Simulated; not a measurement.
# Relaxation around Ni on the Ga site in GaAs

Ni on the Ga site in GaAs, a crystal with space group F4̄3m: neutral, in a supercell of 64 atoms whose total spin moment was set to 3 μB. The atoms were relaxed with PBE.

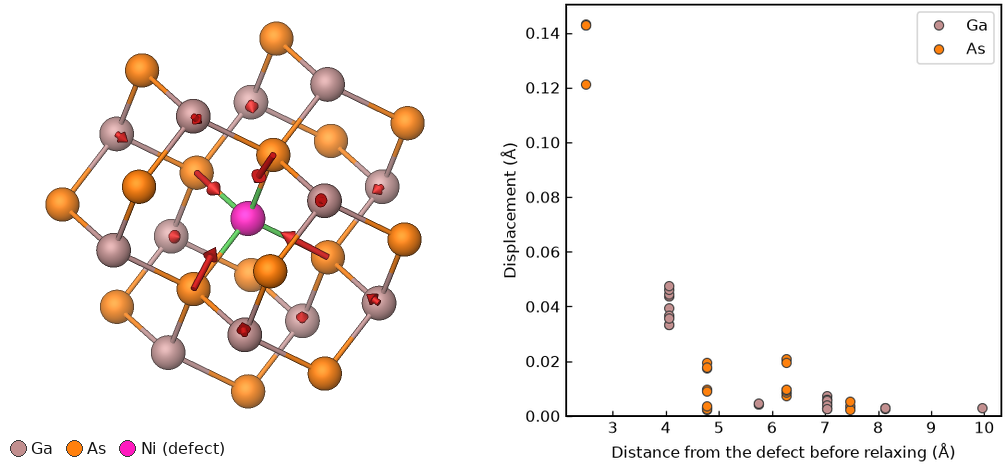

Left: the surroundings of the defect before relaxing, with arrows 10 times as long as the displacements. Right: how far each other atom moves.

The nearest neighbours of the Ni atom are four As. Their distance from it shrinks from 2.49 to 2.35 Å on average. The largest displacement of another atom is 0.14 Å; beyond 5.7 Å, half the shortest distance between a defect and its periodic image, no atom moves by more than 0.03 Å.

Run time: 7.7 min on 4 threads of Arm Neoverse V2, shared host (relaxation of atoms, PBE, spin-polarised, Ga31NiAs32, 64 atoms, k-mesh 1×1×1, cutoff 420 eV).
